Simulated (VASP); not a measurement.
# Spin-resolved density of states of Co₃Sn₂S₂

Co₃Sn₂S₂ (space group R3̄m, No. 166), with a = 5.363 Å and c = 13.008 Å. Calculated in VASP with the r²SCAN functional (7 × 7 × 7 k-points). Moments: Co 0.4 μB, all in one direction; whether another order lies lower isn't shown here. The curves are smoothed (Gaussian, σ = 0.1 eV). Projections count the spheres around the atoms.

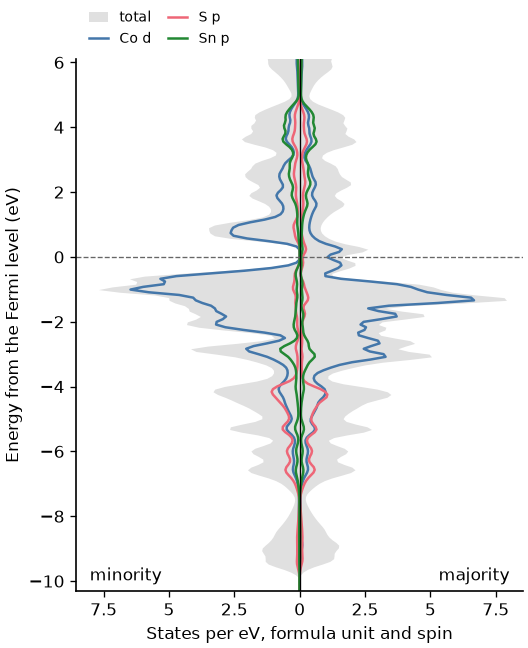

The net spin moment, the surplus of filled majority states, is 1.00 μB per formula unit. Only majority states cross the Fermi level; the other spin has a gap of about 0.7 eV there, so the calculation gives a half-metal. Averaged over filled and empty states, the Co d states of the two spins are centred at −1.49 and −0.94 eV, an exchange splitting of 0.55 eV. Counted by oxidation states the compound could be an insulator: the functional, the spins all set parallel and the symmetry of the cell can each close such a gap in a calculation.

Spin–orbit coupling is left out; with Sn it would split and shift some states.

Run time: 2.9 min on 4 MPI ranks of Intel Xeon 6975P-C (Granite Rapids), shared host (VASP, SCF and DOS, r2SCAN, spin-polarised, Co3Sn2S2, 7 atoms, k-mesh 7×7×7, cutoff 400 eV).
